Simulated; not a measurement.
# H_i in AlH₃: formation energy and charge states

An H interstitial, placed in a void with 6 neighbours (H_i) in AlH₃ (Fd3̄m), in a supercell of 64 atoms. The energies are PBEsol results of an electronic-structure code. Formation energies are given with chemical potentials of the pure elements. For H this is the H-rich limit, where the defect costs the least; under Al-rich conditions every energy is 0.03 eV higher. The solid line is the lowest formation energy, dotted lines continue each charge state, and the slope is the charge.

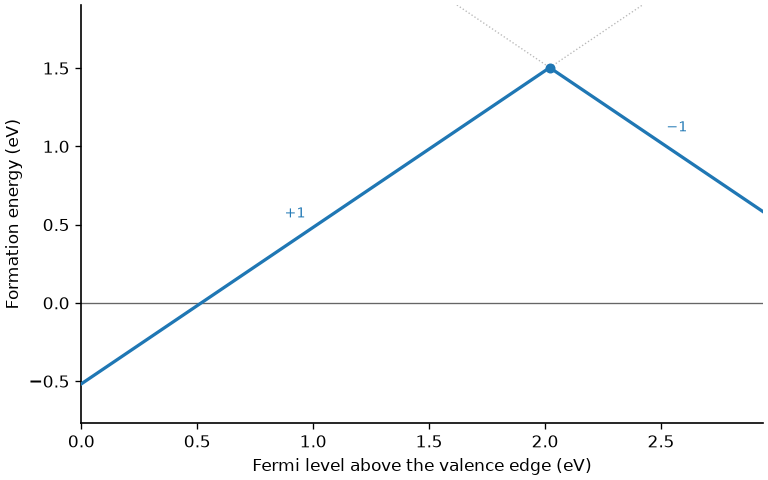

## Questions

1. Which charge state is the lowest with the Fermi level 0.6 eV above the valence edge, and what does the defect cost there?
2. Where is the level ε(+1/−1)?

## Answers

1. +1, at 0.08 eV.
2. 2.02 eV above the valence edge, which is 0.92 eV below the conduction edge.

Where a line runs below zero the crystal would take up the defect until the Fermi level has moved. Charge states from +1 to −1 were run. Only this site was run; in some charge states another one may be lower. The corrections for finite cell size reach 0.16 eV. PBEsol gives a gap of 2.94 eV, probably less than the measured one, and it can misplace deep levels by several tenths of an eV. Whether AlH₃ takes this structure at room conditions isn't tested here.

Values given without a source come from calculations.

Wall times in the study that this comes from, which may hold more runs than are used here, all on 4 threads of Arm Neoverse V2, shared host:

| run | level | formula | atoms | charge | k-mesh | cutoff | runs | wall time |
| --- | --- | --- | --- | --- | --- | --- | --- | --- |
| relaxation of atoms | PBEsol | Al16H49 | 65 | -1 | 1×1×1 | 420 eV | 1 | 35 s |
| relaxation of atoms | PBEsol, spin-polarised | Al16H49 | 65 | 0 | 1×1×1 | 420 eV | 1 | 21 s |
| relaxation of atoms | PBEsol | Al16H49 | 65 | +1 | 1×1×1 | 420 eV | 1 | 55 s |
| relaxation of atoms | PBEsol, spin-polarised | Al16H49 | 65 | +1 | 1×1×1 | 420 eV | 1 | 28 s |
| relaxation of atoms | PBEsol | AlH3 | 64 | 0 | 1×1×1 | 420 eV | 1 | 4.7 s |
| SCF and bands | PBEsol | AlH3 | 16 | 0 | 6×6×6 | 420 eV | 2 | 6.5 to 7.4 s each |
| SCF, from a saved state | PBEsol | Al16H49 | 65 | -1 | 2×2×2 | 420 eV | 1 | 18 s |
| SCF, from a saved state | PBEsol, spin-polarised | Al16H49 | 65 | 0 | 2×2×2 | 420 eV | 3 | 30 to 35 s each |
| SCF and fields at the nuclei, from a saved state | PBEsol, spin-polarised | Al16H49 | 65 | 0 | 2×2×2 | 420 eV | 1 | 38 s |
| SCF, from a saved state | PBEsol | Al16H49 | 65 | +1 | 2×2×2 | 420 eV | 1 | 15 s |
| SCF and fields at the nuclei, from a saved state | PBEsol, spin-polarised | Al16H49 | 65 | +1 | 2×2×2 | 420 eV | 1 | 34 s |
| SCF | PBEsol | AlH3 | 64 | 0 | 2×2×2 | 420 eV | 1 | 4.7 s |
| place-levels (post-processing) | PBEsol | Al16H49 | 65 | 0 | – | – | 1 | 0.4 s |

Each time is that of one step. Some steps read the files of earlier runs, which need not all be listed here.
